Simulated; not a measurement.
# EuCd2 (Imma): a vacancy on Cd

What happens around a vacancy on Cd in EuCd2 (Imma)? The defect sits in a supercell of 24 host atoms, whose cell is held.

All numbers below are computed with an electronic-structure code (DFT PBEsol, scalar-relativistic, plane waves, PAW).

4 further runs of the same task are left out: 2 that didn't finish, 2 set aside as unsound or not needed.

## Step 1: The starting structure

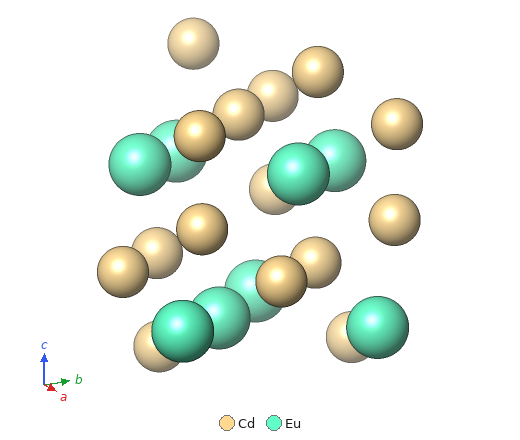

The starting structure, seen slightly off an axis (cadmium orange, europium green). Each atom of the cell is drawn once, at one copy chosen for all pictures, so bonds across the cell's faces may be missing.

The coordinates of this cell stand in the input of its own run.

The host was relaxed before at PBEsol: a = 5.003 Å, b = 6.983 Å, c = 8.655 Å, α = 90.00°, β = 90.00°, γ = 90.00° (conventional cell), 25.196 Å³/atom.

Places, in fractions of the supercell: a vacancy on Cd at (0.758, 0.242, 0.334). The start keeps the symmetry of the ideal site.

## Step 2: The perfect crystal in the supercell of 24 atoms

Input file input.yaml:

```yaml
crystal:
  lattice:
    - [5.0027840476, -6.9826029768, 0.0]
    - [5.0027840476, 6.9826029768, 0.0]
    - [0.0, 0.0, 8.6553043328]
  atoms:
    - { symbol: Cd, position: [0.7582644248, 0.2417355752, 0.3335721728] }
    - { symbol: Cd, position: [0.2582644248, 0.2417355752, 0.8335721728] }
    - { symbol: Cd, position: [0.2582644248, 0.7417355752, 0.3335721728] }
    - { symbol: Cd, position: [0.7582644248, 0.7417355752, 0.8335721728] }
    - { symbol: Cd, position: [0.2417355752, 0.2582644248, 0.1664278272] }
    - { symbol: Cd, position: [0.7417355752, 0.2582644248, 0.6664278272] }
    - { symbol: Cd, position: [0.7417355752, 0.7582644248, 0.1664278272] }
    - { symbol: Cd, position: [0.2417355752, 0.7582644248, 0.6664278272] }
    - { symbol: Cd, position: [0.0082644248, 0.4917355752, 0.1664278272] }
    - { symbol: Cd, position: [0.5082644248, 0.4917355752, 0.6664278272] }
    - { symbol: Cd, position: [0.5082644248, 0.9917355752, 0.1664278272] }
    - { symbol: Cd, position: [0.0082644248, 0.9917355752, 0.6664278272] }
    - { symbol: Cd, position: [0.9917355752, 0.0082644248, 0.3335721728] }
    - { symbol: Cd, position: [0.4917355752, 0.0082644248, 0.8335721728] }
    - { symbol: Cd, position: [0.4917355752, 0.5082644248, 0.3335721728] }
    - { symbol: Cd, position: [0.9917355752, 0.5082644248, 0.8335721728] }
    - { symbol: Eu, position: [0.625, 0.375, 0.0120100753], spin: 7.49 }
    - { symbol: Eu, position: [0.125, 0.375, 0.5120100753], spin: 7.49 }
    - { symbol: Eu, position: [0.125, 0.875, 0.0120100753], spin: 7.49 }
    - { symbol: Eu, position: [0.625, 0.875, 0.5120100753], spin: 7.49 }
    - { symbol: Eu, position: [0.375, 0.125, 0.4879899247], spin: 7.49 }
    - { symbol: Eu, position: [0.875, 0.125, 0.9879899247], spin: 7.49 }
    - { symbol: Eu, position: [0.875, 0.625, 0.4879899247], spin: 7.49 }
    - { symbol: Eu, position: [0.375, 0.625, 0.9879899247], spin: 7.49 }
basis:
  ecutwfc: 420
  xc_grid: 2
kpoints:
  mp_grid: { grid: [3, 3, 3], shift: [0.0, 0.0, 0.0] }
hamiltonian:
  xc: pbesol
scf:
  occupations: { method: gaussian, width: 0.05 }
  lower_state_search: "off"
output:
  forces: true
  stress: true
  eigenvalues: true
  populations: true
  write_density: true
  write_potential: true
  elf: true
  volumetric_format: npy
magnetization:
  spin_polarized: true
```

On the command line:

```console
> dft run input.yaml --threads 8 --pin off --max-ram 14336MiB --backend cpu --events-out ev --progress --plain --runs-dir out
```

Standard output:

```text
Warning: RAYON_NUM_THREADS=8 ignored (pool sized by the plan → 8); use --threads N
Eu: projections on atomic orbitals take those of the free atom [Kr 4d10] 4f7 5s2 5p6 5d0 6s2, of charge +0.00 (hamiltonian.pseudopotentials.projection_atoms); the dataset's partial waves leave at most 1.0e-3 of an orbital's norm unspanned inside its sphere
Engine: dft, aarch64-unknown-linux-gnu
Pseudopotentials: kind: paw
Pseudopotential: Cd, paw, valence charge 20, recommended cutoff 420 eV (normal), Cd.paw
Pseudopotential: Eu, paw, valence charge 17, recommended cutoff 420 eV (normal), Eu.paw
Functional definition: PBEsol
  exchange = pbesol_x
  correlation = pbesol_c
Crystal: 24 atoms, lattice volume = 604.702 Å³
Basis set: ecut = 420 eV, 11831 PW (Γ), exchange–correlation on 120×120×120 points (8 copies of the dense FFT grid, shifted against one another)
Bands: 310, of which v1, the nominal top of the filled ones, is band 228 counted from 1 (227 counted from 0)
Symmetry: 32 space group operations
Space group: Imma (ITA 74), of the structure as read, at distance tolerance 8.5e-5 Å
Magnetic group: BNS 74.554 (UNI 652), of the structure as read, at distance tolerance 8.5e-5 Å
k-points: 8 of 27
Non-local potential: Cd, projectors of the file, l = 0: 3, l = 1: 2, l = 2: 2, l = 3: 1
Non-local potential: Eu, projectors of the file, l = 0: 3, l = 1: 2, l = 2: 2, l = 3: 3
PAW form: soft (Blöchl's): semilocal exchange-correlation on the pseudo side does not see the compensation charge
PAW frozen core: Cd, regenerated for the run's functional, and the local potential with it (the file was generated under x = pbe(κ = 0.804, μ = 0.2195149727645171), c = pbe(β = 0.06672455060314922))
PAW frozen core: Eu, regenerated for the run's functional, and the local potential with it (the file was generated under x = pbe(κ = 0.804, μ = 0.2195149727645171), c = pbe(β = 0.06672455060314922))
PAW one-centre angular grid: Cd, 590 points (default); XC on 64 Gauss nodes
PAW one-centre angular grid: Eu, 590 points (default); XC on 64 Gauss nodes
Initial density: superposition of atomic densities (chi_scale 0.1, normalization cell)
Starting moments: Σ|m| = 59.92 μB on 8 of 24 sites
Initial wavefunctions: pseudopotential atomic-orbital guess
Functional: x = pbesol(κ = 0.804, μ = 0.12345679012345678), c = pbesol(β = 0.046)
SCF iter   1: F=—  HF=-200262.132614 eV  |F-HF|=—  |Δ(HF+E_count)|=         —  Δρ=2.27e-1 (↑2.27e-1 ↓1.65e-1)  dr2=5.55e1  dr2_m=2.09e2  M=63.656 μB ∫|m|=63.793 μB  β_m=1.00  ethr=3.10e-3  ⟨swp⟩=5.2  Hψ=15617  notcnv=0  defer=348
preconditioner: auto → Kerker (q_TF=auto, 2.603 Å⁻¹)  [metal: Δε(μ)=0.024 eV  Ē_g=10.074 eV  σ=0.050 eV  W_gap=0.26  n_scr=170 (ndim 8)  ℏωp=26.7 eV  f_vac=0.000  D(μ)=24.54/eV (n_scr^D=204)]
spin=Collinear: Kerker preconditioning applied to the charge; magnetization (m = ρ↑ − ρ↓) channel mixes plain (no charge-response kernel on spin).
SCF iter   2: F=—  HF=-200212.123019 eV  |F-HF|=—  |Δ(HF+E_count)|=    5.00e1  Δρ=3.98e-2 (↑3.98e-2 ↓2.26e-2)  dr2=1.47e1  dr2_m=4.13e0  M=60.206 μB ∫|m|=60.332 μB  β_m=1.00  ethr=3.10e-3  ⟨swp⟩=3.6  Hψ=10783  notcnv=0  defer=716
SCF iter   3: F=—  HF=-200224.833062 eV  |F-HF|=—  |Δ(HF+E_count)|=    1.27e1  Δρ=1.01e-2 (↑1.01e-2 ↓7.36e-3)  dr2=2.26e0  dr2_m=1.02e-1  M=57.834 μB ∫|m|=57.950 μB  β_m=0.30  ethr=3.10e-3  ⟨swp⟩=3.8  Hψ=9259  notcnv=0  defer=725
SCF iter   4: F=—  HF=-200251.136529 eV  |F-HF|=—  |Δ(HF+E_count)|=    2.63e1  Δρ=2.16e-2 (↑2.16e-2 ↓7.21e-3)  dr2=4.63e0  dr2_m=3.69e-1  M=58.384 μB ∫|m|=58.470 μB  β_m=1.00  ethr=4.96e-4  ⟨swp⟩=5.6  Hψ=11349  notcnv=0  defer=729
SCF iter   5: F=—  HF=-200261.569273 eV  |F-HF|=—  |Δ(HF+E_count)|=    1.04e1  Δρ=8.29e-3 (↑8.29e-3 ↓5.07e-3)  dr2=9.55e-1  dr2_m=4.10e-2  M=57.285 μB ∫|m|=57.392 μB  β_m=1.00  ethr=4.96e-4  ⟨swp⟩=4.5  Hψ=11079  notcnv=0  defer=734
SCF iter   6: F=—  HF=-200266.420261 eV  |F-HF|=—  |Δ(HF+E_count)|=    4.85e0  Δρ=5.16e-2 (↑5.16e-2 ↓3.18e-3)  dr2=1.48e1  dr2_m=3.84e0  M=53.541 μB ∫|m|=53.753 μB  β_m=0.30  ethr=2.09e-4  ⟨swp⟩=5.3  Hψ=12432  notcnv=0  defer=737
SCF iter   7: F=—  HF=-200267.571665 eV  |F-HF|=—  |Δ(HF+E_count)|=    1.15e0  Δρ=1.77e-2 (↑1.77e-2 ↓3.10e-3)  dr2=1.32e0  dr2_m=5.72e-1  M=57.087 μB ∫|m|=57.235 μB  β_m=1.00  ethr=2.09e-4  ⟨swp⟩=5.8  Hψ=12118  notcnv=0  defer=733
SCF iter   8: F=—  HF=-200268.163810 eV  |F-HF|=—  |Δ(HF+E_count)|=   5.92e-1  Δρ=7.97e-3 (↑7.97e-3 ↓1.53e-3)  dr2=3.07e-1  dr2_m=1.13e-1  M=55.595 μB ∫|m|=55.872 μB  β_m=0.30  ethr=2.09e-4  ⟨swp⟩=5.0  Hψ=9916  notcnv=0  defer=740
SCF iter   9: F=—  HF=-200268.592720 eV  |F-HF|=—  |Δ(HF+E_count)|=   4.29e-1  Δρ=3.62e-3 (↑3.62e-3 ↓9.35e-4)  dr2=7.03e-2  dr2_m=2.42e-2  M=55.720 μB ∫|m|=56.014 μB  β_m=1.00  ethr=6.74e-5  ⟨swp⟩=2.7  Hψ=6304  notcnv=0  defer=737
SCF iter  10: F=—  HF=-200268.869664 eV  |F-HF|=—  |Δ(HF+E_count)|=   2.77e-1  Δρ=2.69e-3 (↑2.69e-3 ↓9.01e-4)  dr2=1.69e-2  dr2_m=1.77e-2  M=55.909 μB ∫|m|=56.239 μB  β_m=1.00  ethr=1.54e-5  ⟨swp⟩=2.8  Hψ=7542  notcnv=0  defer=738
[... 1 line left out ...]
SCF iter  12: F=—  HF=-200268.997109 eV  |F-HF|=—  |Δ(HF+E_count)|=   5.48e-2  Δρ=9.85e-4 (↑9.85e-4 ↓2.09e-4)  dr2=7.64e-3  dr2_m=1.02e-3  M=55.866 μB ∫|m|=56.214 μB  β_m=0.30  ethr=3.51e-6  ⟨swp⟩=2.8  Hψ=6043  notcnv=0  defer=739
Mixer restart at iter 12: flushing history
spin-set hold released at iteration 12 (site moments contracting): the magnetisation degrees of freedom join the quasi-Newton model from the next iteration; the mixer history was flushed
SCF iter  13: F=—  HF=-200269.022412 eV  |F-HF|=—  |Δ(HF+E_count)|=   2.53e-2  Δρ=8.80e-4 (↑8.80e-4 ↓2.25e-4)  dr2=2.34e-3  dr2_m=1.64e-3  M=55.768 μB ∫|m|=56.122 μB  β_m=0.40  ethr=1.67e-6  ⟨swp⟩=3.4  Hψ=6825  notcnv=0  defer=739
SCF iter  14: F=—  HF=-200269.045119 eV  |F-HF|=—  |Δ(HF+E_count)|=   2.27e-2  Δρ=2.73e-3 (↑2.73e-3 ↓2.42e-4)  dr2=4.78e-2  dr2_m=9.28e-3  M=55.962 μB ∫|m|=56.303 μB  β_m=0.19  ethr=5.13e-7  ⟨swp⟩=3.3  Hψ=7944  notcnv=0  defer=739  recentre
SCF iter  15: F=—  HF=-200269.041775 eV  |F-HF|=—  |Δ(HF+E_count)|=   3.34e-3  Δρ=5.92e-4 (↑5.92e-4 ↓1.79e-4)  dr2=8.95e-4  dr2_m=8.06e-4  M=55.777 μB ∫|m|=56.133 μB  β_m=0.68  ethr=5.13e-7  ⟨swp⟩=2.3  Hψ=7944  notcnv=0  defer=737
SCF iter  16: F=—  HF=-200269.047819 eV  |F-HF|=—  |Δ(HF+E_count)|=   6.04e-3  Δρ=4.19e-4 (↑4.19e-4 ↓3.90e-5)  dr2=8.36e-4  dr2_m=2.76e-4  M=55.770 μB ∫|m|=56.129 μB  β_m=0.84  ethr=1.96e-7  ⟨swp⟩=2.1  Hψ=7937  notcnv=0  defer=732
SCF iter  17: F=—  HF=-200269.047798 eV  |F-HF|=—  |Δ(HF+E_count)|=   2.10e-5  Δρ=2.29e-5 (↑2.29e-5 ↓8.94e-6)  dr2=6.08e-6  dr2_m=3.40e-7  M=55.786 μB ∫|m|=56.145 μB  β_m=0.76  ethr=1.83e-7  ⟨swp⟩=1.8  Hψ=4639  notcnv=0  defer=732
SCF iter  18: F=—  HF=-200269.047253 eV  |F-HF|=—  |Δ(HF+E_count)|=   5.45e-4  Δρ=1.49e-5 (↑1.49e-5 ↓2.75e-6)  dr2=1.35e-6  dr2_m=2.98e-7  M=55.789 μB ∫|m|=56.148 μB  β_m=0.88  ethr=1.33e-9  ⟨swp⟩=2.0  Hψ=6953  notcnv=0  defer=732
SCF iter  19: F=—  HF=-200269.047253 eV  |F-HF|=—  |Δ(HF+E_count)|=   5.11e-8  Δρ=5.66e-6 (↑5.66e-6 ↓1.11e-6)  dr2=2.59e-7  dr2_m=4.17e-8  M=55.788 μB ∫|m|=56.148 μB  β_m=0.90  ethr=2.97e-10  ⟨swp⟩=1.6  Hψ=4339  notcnv=0  defer=732
SCF iter  20: F=-200269.047253 eV  HF=-200269.047253 eV  |F-HF|=1.83e-9  |Δ(HF+E_count)|=   9.84e-9  Δρ=3.83e-7 (↑3.66e-7 ↓3.83e-7)  dr2=3.87e-9  dr2_m=1.42e-10  M=55.788 μB ∫|m|=56.147 μB  ethr=2.19e-11  ⟨swp⟩=16.4  Hψ=38868  notcnv=0
SCF 1 converged in 20 iterations: F = -200269.047253 eV  dr2 = 3.87e-9
SCF converged after 20 iterations
Magnetization: 55.7878 μB (255.8939 up, 200.1061 down)
Absolute magnetization: 56.1678 μB (∫|ρ↑−ρ↓|, with the PAW one-centre terms)
Spin contamination: 0.4520 ħ² per cell (⟨S²⟩ above its minimum at these occupations)
Per-site moments (μB) at R_I (Å): [(-0.0043439664087392225, 1.1919651321798281), (-0.004343966408739234, 1.1919651321798281), (-0.0043439664087394515, 1.1919651321798281), (-0.004343966408739926, 1.191965132179828), (-0.004343966408739196, 1.1919651321798281), (-0.004343966408739225, 1.1919651321798281), (-0.004343966408739241, 1.1919651321798281), (-0.004343966408739878, 1.191965132179828), (-0.004343966408739024, 1.1919651321798281), (-0.004343966408739104, 1.1919651321798281), (-0.004343966408739089, 1.1919651321798281), (-0.004343966408739493, 1.191965132179828), (-0.004343966408739411, 1.1919651321798281), (-0.004343966408739021, 1.1919651321798281), (-0.004343966408739271, 1.1919651321798281), (-0.004343966408739937, 1.191965132179828), (6.798535232231679, 1.381096871188344), (6.79853523223168, 1.381096871188344), (6.79853523223168, 1.381096871188344), (6.79853523223168, 1.381096871188344), (6.798535232231681, 1.381096871188344), (6.79853523223168, 1.381096871188344), (6.79853523223168, 1.381096871188344), (6.79853523223168, 1.381096871188344)]
Free energy (F): -200269.047253 eV
Harris-Foulkes:  -200269.047253 eV  (|F-HF|=1.83e-9)
Internal energy: -200269.011645 eV  (E = F + TS)
E sigma→0 (E₀):  -200269.029449 eV
Entropy (-TS):   -0.035608 eV (-1.484 meV/atom)
Fermi energy:    13.264495 eV
--- Per-component energies (eV) ---
  E_band       = -6423.483555
  E_kinetic    = 10922.255704
  E_local      = -65217.660059  (includes V_loc(G=0)·N_el)
  E_nonlocal   = 4310.827173
  E_hartree    = 29543.931949
  E_xc         = -4241.134737
  E_vxc        = -5190.139543  (∫ρ·V_xc dr)
  E_paw        = -114460.997484  (= ΣΔE_a)
  E_vpaw       = -10336.628762  (= ΣTr[D̂ρ^β])
  E_aug_tail   = 0.000191  (compensation charges beyond the density's cutoff)
  E_ewald      = -61136.400386
  E_core_change = 10.166004  (= ΣΔE_core)
  E_smearing   = -0.035608  (= −TS)
  E_closure    = -0.000000  (closes the sum)
  Σ components = -200269.047253   (vs F -200269.047253, Δ=0.00e0)
--- Forces (eV/Å), atoms counted from 1 ---
  atom   1  Cd    -0.00000000    -0.00380652     0.01464912
  atom   2  Cd    -0.00000000    -0.00380652     0.01464912
  atom   3  Cd    -0.00000000    -0.00380652     0.01464912
  atom   4  Cd    -0.00000000    -0.00380652     0.01464912
  atom   5  Cd     0.00000000     0.00380652    -0.01464912
  atom   6  Cd     0.00000000     0.00380652    -0.01464912
  atom   7  Cd     0.00000000     0.00380652    -0.01464912
  atom   8  Cd     0.00000000     0.00380652    -0.01464912
  atom   9  Cd     0.00000000    -0.00380652    -0.01464912
  atom  10  Cd     0.00000000    -0.00380652    -0.01464912
  atom  11  Cd     0.00000000    -0.00380652    -0.01464912
  atom  12  Cd     0.00000000    -0.00380652    -0.01464912
  atom  13  Cd    -0.00000000     0.00380652     0.01464912
  atom  14  Cd    -0.00000000     0.00380652     0.01464912
  atom  15  Cd    -0.00000000     0.00380652     0.01464912
  atom  16  Cd    -0.00000000     0.00380652     0.01464912
  atom  17  Eu    -0.00000000     0.00000000    -0.00886843
  atom  18  Eu    -0.00000000    -0.00000000    -0.00886843
  atom  19  Eu    -0.00000000    -0.00000000    -0.00886843
  atom  20  Eu    -0.00000000     0.00000000    -0.00886843
  atom  21  Eu     0.00000000     0.00000000     0.00886843
  atom  22  Eu     0.00000000     0.00000000     0.00886843
  atom  23  Eu     0.00000000     0.00000000     0.00886843
  atom  24  Eu     0.00000000     0.00000000     0.00886843
  max |Σ_I F_I| component: 9.76e-18 eV/Å
--- Stress (GPa, compression-positive) ---
        0.042596       0.000000      -0.000000
        0.000000      -0.700740      -0.000000
       -0.000000      -0.000000       0.205987
  P = ⅓ Tr σ = -0.1507 GPa (-1.507 kbar)
--- Band table (eV; the first three rows and the last of 16) ---
  k-point 0 ↑: bands = ["-89.3375", "-89.3373", "-89.3359", "-89.3357", "-89.3357", "-89.3357", "-89.3357", "-89.3356", "-89.3342", "-89.3341", "-89.3341", "-89.3341", "-89.3341", "-89.3340", "-89.3325", "-89.3323", "-50.4267", "-50.4250", "-50.4234", "-50.4234", "-50.4234", "-50.4234", "-50.4223", "-50.4208", "-50.4204", "-50.4199", "-50.4198", "-50.4198", "-50.4198", "-50.4198", "-50.4183", "-50.4178", "-50.4165", "-50.4162", "-50.4157", "-50.4150", "-50.4150", "-50.4150", "-50.4150", "-50.4148", "-50.4135", "-50.4121", "-50.4039", "-50.4036", "-50.4036", "-50.4036", "-50.4036", "-50.4031", "-50.3907", "-50.3907", "-50.3907", "-50.3907", "-50.3877", "-50.3872", "-50.3800", "-50.3796", "-50.3779", "-50.3779", "-50.3775", "-50.3774", "-50.3756", "-50.3756", "-50.3756", "-50.3756", "-28.0694", "-28.0685", "-28.0464", "-28.0464", "-28.0464", "-28.0464", "-28.0246", "-28.0241", "-7.2476", "-7.2372", "-6.9235", "-6.9235", "-6.9235", "-6.9235", "-6.8591", "-6.8250", "-6.8187", "-6.8184", "-6.8043", "-6.8043", "-6.8043", "-6.8043", "-6.7879", "-6.7879", "-6.7879", "-6.7879", "-6.7651", "-6.7450", "-6.7373", "-6.7343", "-6.5793", "-6.5791", "4.0973", "4.0973", "4.0973", "4.0973", "4.1087", "4.1331", "4.1999", "4.2188", "4.2354", "4.2781", "4.3106", "4.3241", "4.3241", "4.3241", "4.3241", "4.3277", "4.3362", "4.3780", "4.3780", "4.3780", "4.3780", "4.3950", "4.3950", "4.3950", "4.3950", "4.3967", "4.4366", "4.4807", "4.5071", "4.5084", "4.5179", "4.5431", "4.5904", "4.6064", "4.6202", "4.6202", "4.6202", "4.6202", "4.6211", "4.6305", "4.6404", "4.6902", "4.7136", "4.7349", "4.7568", "4.7620", "4.7659", "4.7671", "4.7671", "4.7671", "4.7671", "4.8769", "4.8769", "4.8769", "4.8769", "4.8815", "4.8825", "4.9013", "4.9244", "4.9866", "4.9992", "4.9992", "4.9992", "4.9992", "5.0010", "5.0085", "5.0085", "5.0085", "5.0085", "5.0353", "5.0593", "5.1401", "5.1432", "5.1718", "5.2557", "5.2797", "5.2961", "5.2961", "5.2961", "5.2961", "5.9718", "8.2827", "8.4563", "8.4909", "8.4909", "8.4909", "8.4909", "9.2571", "9.5782", "9.9998", "9.9998", "9.9998", "9.9998", "10.3146", "11.4417", "11.8902", "11.8902", "11.8902", "11.8902", "12.2430", "12.3813", "12.4750", "12.5319", "12.5362", "12.6023", "12.7079", "12.7423", "12.7556", "12.7567", "12.7860", "12.7959", "12.7965", "12.7965", "12.7965", "12.7965", "12.7989", "12.8010", "12.8026", "12.8387", "12.8387", "12.8387", "12.8387", "12.8480", "12.8480", "12.8480", "12.8480", "12.8634", "12.8743", "12.8785", "12.9036", "12.9036", "12.9036", "12.9036", "12.9057", "12.9102", "12.9102", "12.9102", "12.9102", "12.9198", "12.9374", "12.9411", "12.9422", "12.9435", "12.9435", "12.9457", "12.9579", "12.9579", "12.9579", "12.9579", "12.9618", "12.9620", "12.9648", "12.9676", "12.9726", "12.9740", "12.9872", "12.9872", "12.9872", "12.9872", "13.0206", "13.2262", "13.3382", "13.4032", "14.0374", "14.0631", "14.2611", "14.2611", "14.2611", "14.2611", "14.4086", "14.4086", "14.4086", "14.4086", "14.6547", "15.2306", "15.7233", "15.7505", "15.7797", "16.1097", "16.1097", "16.1097", "16.1097", "16.2290", "16.3001", "16.3001", "16.3001", "16.3001", "16.3504", "16.3669", "16.6520", "16.6563", "17.0077", "17.5302", "17.5379", "17.6098", "17.6490", "17.6562", "17.6707", "17.7221", "18.0209", "18.0209", "18.0209", "18.0209", "18.3522", "18.7042", "18.7042", "18.7042", "18.7042", "18.7571", "18.7571", "18.7571", "18.7571", "18.9769", "19.5519"]
[... 3 lines left out ...]
--- Löwdin populations: 24 sites ---
  site symbol       q [e]    m [muB]
     0     Cd     19.0560    -0.0167
     1     Cd     19.0560    -0.0167
     2     Cd     19.0560    -0.0167
     3     Cd     19.0560    -0.0167
     4     Cd     19.0560    -0.0167
     5     Cd     19.0560    -0.0167
     6     Cd     19.0560    -0.0167
     7     Cd     19.0560    -0.0167
     8     Cd     19.0560    -0.0167
     9     Cd     19.0560    -0.0167
    10     Cd     19.0560    -0.0167
    11     Cd     19.0560    -0.0167
    12     Cd     19.0560    -0.0167
    13     Cd     19.0560    -0.0167
    14     Cd     19.0560    -0.0167
    15     Cd     19.0560    -0.0167
    16     Eu     18.1834     7.0274
    17     Eu     18.1834     7.0274
    18     Eu     18.1834     7.0274
    19     Eu     18.1834     7.0274
    20     Eu     18.1834     7.0274
    21     Eu     18.1834     7.0274
    22     Eu     18.1834     7.0274
    23     Eu     18.1834     7.0274
  spilling = 0.012360 (of n_electrons = 456.000000)
```

Wall time 73 s (8 threads of Arm Neoverse V2, shared host); peak memory 6.2 GiB.

Read off: volume 25.196 Å³/atom, pressure -0.15 GPa, a metal on this mesh, spin moments in the atoms' spheres Eu 6.80 μB.

(Part 1 of 2 ends here.)
